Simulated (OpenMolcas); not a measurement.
## C₂H₃Al: energy and gradient calculation (part 1 of 2)

C₂H₃Al, SMILES C#[C][AlH2], computed with PBE/def2-TZVP, RKS (OpenMolcas 26.06).

The geometry comes from this level: PBE0-D4/def2-TZVP.

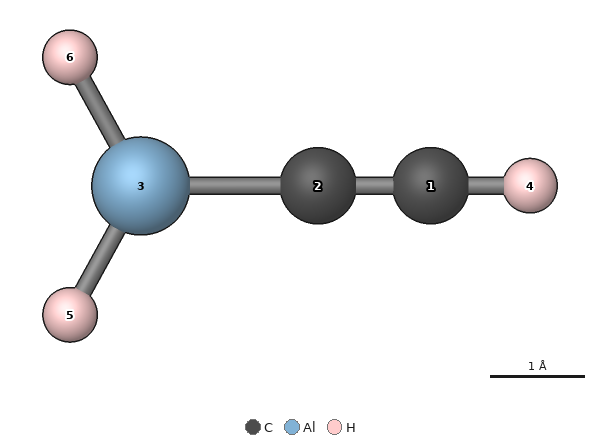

Fig. 1: The structure as given in the input (ball-and-stick view, seen on its broad side; atoms are numbered from 1 in the order of the input). Sticks mark near contacts.

**Key numbers**

- outcome: converged
- total energy: −320.153643 hartree
- basis functions: 117
- largest force: 1.002 eV/Å
- HOMO: −6.86 eV
- LUMO: −2.65 eV
- dipole moment: 0.60 debye
- hardware: 1 thread of AMD EPYC (Zen 3), 192 GiB of memory available, shared host
- wall time: 64 s
- peak memory: 0.72 GiB

**Input file**
```
>>> EXPORT MOLCAS_PRINT=2
&GATEWAY
BasLib = $CurrDir
BasisSet
C.def2-TZVP....
C1 -0.792800 -1.637600 -0.298100 angstrom
C2 -0.266100 -0.564200 -0.106200 angstrom
End of Basis
BasisSet
Al.def2-TZVP....
Al3 0.564800 1.124200 0.195000 angstrom
End of Basis
BasisSet
H.def2-TZVP....
H4 -1.257000 -2.583100 -0.467400 angstrom
H5 1.356700 1.804700 -0.990500 angstrom
H6 0.436600 1.792000 1.621000 angstrom
End of Basis
&SEWARD
GridInput
Grid=UltraFine
End of Grid
&SCF
KSDFT = PBE
Thresholds = 1e-10 1e-07 1e-07 1e-05
PrOrbitals = 1 1
&ALASKA
```

Command:
```bash
export MOLCAS_MEM=1860
pymolcas test.inp > test.log
```

**Output**
```
--- Start Module: gateway ---

                                              &GATEWAY

                       available to each process: 1.9 GB of memory, 1 thread

 Basis Set     1 Label: C.DEF2-TZVP....
 Basis set is read from library:.
 basistype.tbl is not found

 Basis Set     2 Label: AL.DEF2-TZVP....
 Basis set is read from library:.
 basistype.tbl is not found

 Basis Set     3 Label: H.DEF2-TZVP....
 Basis set is read from library:.
 basistype.tbl is not found

++    Symmetry information:
      ---------------------

                    Character Table for C1

                             E
                    a        1  x, y, xy, Rz, z, xz, Ry, yz, Rx, I
--

++    Basis set information:
      ----------------------

      Basis set label: C.DEF2-TZVP.........

      Electronic valence basis set:
      ------------------
      Associated Effective Charge   6.000000 au
      Associated Actual Charge      6.000000 au
      Nuclear Model: Point charge

      Shell  nPrim  nBasis  Cartesian Spherical Contaminant
         s      11       5        X
         p       6       3        X
         d       2       2                 X
         f       1       1                 X

      Basis set label: AL.DEF2-TZVP.........

      Electronic valence basis set:
      ------------------
      Associated Effective Charge  13.000000 au
      Associated Actual Charge     13.000000 au
      Nuclear Model: Point charge

      Shell  nPrim  nBasis  Cartesian Spherical Contaminant
         s      14       5        X
         p       9       5        X
         d       3       2                 X
         f       1       1                 X

      Basis set label: H.DEF2-TZVP.........

      Electronic valence basis set:
      ------------------
      Associated Effective Charge   1.000000 au
      Associated Actual Charge      1.000000 au
      Nuclear Model: Point charge

      Shell  nPrim  nBasis  Cartesian Spherical Contaminant
         s       5       3        X
         p       1       1        X
--

++    Molecular structure info:
      -------------------------

                    ************************************************
                    **** Cartesian Coordinates / bohr, angstrom ****
                    ************************************************

     Center  Label                x              y              z                     x              y              z
        1      C1              -1.498175      -3.094616      -0.563327             -0.792800      -1.637600      -0.298100
        2      C2              -0.502856      -1.066183      -0.200689             -0.266100      -0.564200      -0.106200
        3      AL3              1.067317       2.124430       0.368497              0.564800       1.124200       0.195000
        4      H4              -2.375386      -4.881352      -0.883258             -1.257000      -2.583100      -0.467400
        5      H5               2.563791       3.410389      -1.871774              1.356700       1.804700      -0.990500
        6      H6               0.825054       3.386389       3.063246              0.436600       1.792000       1.621000

                    ***************************************
                    *    InterNuclear Distances / bohr    *
                    ***************************************

               1 C1            2 C2            3 AL3           4 H4            5 H5            6 H6
    1 C1       0.000000
    2 C2       2.288384        0.000000
    3 AL3      5.889693        3.601310        0.000000
    4 H4       2.016006        4.304390        7.905699        0.000000
    5 H5       7.779890        5.677724        2.985287        9.701834        0.000000
    6 H6       7.781571        5.678206        2.985449        9.704290        5.232418        0.000000

                    *******************************************
                    *    InterNuclear Distances / angstrom    *
                    *******************************************

               1 C1            2 C2            3 AL3           4 H4            5 H5            6 H6
    1 C1       0.000000
    2 C2       1.210961        0.000000
    3 AL3      3.116691        1.905731        0.000000
    4 H4       1.066824        2.277785        4.183516        0.000000
    5 H5       4.116940        3.004522        1.579746        5.133990        0.000000
    6 H6       4.117830        3.004777        1.579832        5.135289        2.768877        0.000000

                    **************************************
                    *    Valence Bond Angles / degree    *
                    **************************************
                          Atom centers                 Phi
                      2 C2       1 C1       4 H4       179.98
                      5 H5       3 AL3      6 H6       122.41
--

            Nuclear Potential Energy             69.41046217 au

--- Stop Module: gateway /rc=_RC_ALL_IS_WELL_ ---

--- Start Module: seward ---

                                              &SEWARD

                       available to each process: 1.9 GB of memory, 1 thread

               SEWARD will generate:
                  Multipole Moment integrals up to order  2
                  Kinetic Energy integrals
                  Nuclear Attraction integrals (point charge)
                  One-Electron Hamiltonian integrals
                  Velocity integrals
                  Orbital angular momentum around (  0.1075   0.1726   0.0201 )
                  Velocity quadrupole around (  0.1075   0.1726   0.0201 )
                  Two-Electron Repulsion integrals

                   Integrals are discarded if absolute value <: 1.00E-14
                   Integral cutoff threshold is set to       <: 1.00E-16

            Nuclear Potential Energy             69.41046217 au

      Basis set specifications :
      Symmetry species         a
      Basis functions          117

--- Stop Module: seward /rc=_RC_ALL_IS_WELL_ ---
--- Module seward spent 8 seconds ---

--- Start Module: scf ---

                                                &SCF

                       available to each process: 1.9 GB of memory, 1 thread

 ###############################################################################
 ###     Minimized-density-differences option turned off!                    ###
 ###############################################################################
++    Input section:
      --------------

      Header of the integral files:

      Cartesian coordinates in angstrom:
      -----------------------------------------------------
      No.  Label        X            Y            Z
      -----------------------------------------------------
       1   C1        -0.79280000  -1.63760000  -0.29810000
       2   C2        -0.26610000  -0.56420000  -0.10620000
       3   AL3        0.56480000   1.12420000   0.19500000
       4   H4        -1.25700000  -2.58310000  -0.46740000
       5   H5         1.35670000   1.80470000  -0.99050000
       6   H6         0.43660000   1.79200000   1.62100000
      -----------------------------------------------------
      Nuclear repulsion energy =   69.41046217
--

++    Orbital specifications:
      -----------------------

      Symmetry species               1
                                     a
      Frozen orbitals                0
      Occupied orbitals             14
      Secondary orbitals           103
      Deleted orbitals               0
      Total number of orbitals     117
      Number of basis functions    117
--

      Molecular charge                           0.000

      Numerical integration parameters
      --------------------------------
      Radial quadrature type:                         MHL
      Size of radial grid:                            99
      Lebedev angular grid:                           41
      Angular grid pruned with the crowding factor:  1.00E+10
                                 and fading factor:  1.00E+01
      Screening threshold for integral computation:   1.00E-11
      Radial quadrature accuracy:                     1.00E-25
      Maximum batch size:                             128
      AO values are stored on disk
      The same grid will be used for all iterations.

      DFT functional specifications
      -----------------------------
      Using Libxc version: 6.2.2
      Please cite the following reference:
      S. Lehtola, C. Steigemann, M. J.T. Oliveira, and M. A.L. Marques.,  SoftwareX 7, 1–5 (2018) doi:10.1016/j.softx.2017.11.002

      * Perdew, Burke & Ernzerhof
        - J. P. Perdew, K. Burke, and M. Ernzerhof.,  Phys. Rev. Lett. 77, 3865 (1996) doi:10.1103/PhysRevLett.77.3865
        - J. P. Perdew, K. Burke, and M. Ernzerhof.,  Phys. Rev. Lett. 78, 1396 (1997) doi:10.1103/PhysRevLett.78.1396
      * Perdew, Burke & Ernzerhof
        - J. P. Perdew, K. Burke, and M. Ernzerhof.,  Phys. Rev. Lett. 77, 3865 (1996) doi:10.1103/PhysRevLett.77.3865
        - J. P. Perdew, K. Burke, and M. Ernzerhof.,  Phys. Rev. Lett. 78, 1396 (1997) doi:10.1103/PhysRevLett.78.1396

++    Optimization specifications:
      ----------------------------

      SCF Algorithm: Conventional
      D(i)-D(i-1) density differences are used
      Number of density matrices in core                 5
      Maximum number of NDDO SCF iterations            400
      Maximum number of HF SCF iterations              400
      Threshold for SCF energy change             1.00E-10
      Threshold for density matrix                1.00E-07
      Threshold for Fock matrix                   1.00E-07
      Threshold for linear dependence             1.00E-09
      Threshold at which DIIS is turned on        1.50E-01
      Maximum depth in the DIIS procedure                5
      Maximum depth in the BFGS Hessian update          30
      Threshold at which QNR/C2DIIS is turned on  7.50E-02
      Threshold for Norm(delta) (QNR/C2DIIS)      1.00E-05
      All orbitals punched on: SCFORB
--

      Input vectors read from INPORB
      Orbital file label: *Guess orbitals

++ Convergence information
                                   PBE        iterations: Energy and convergence statistics
```
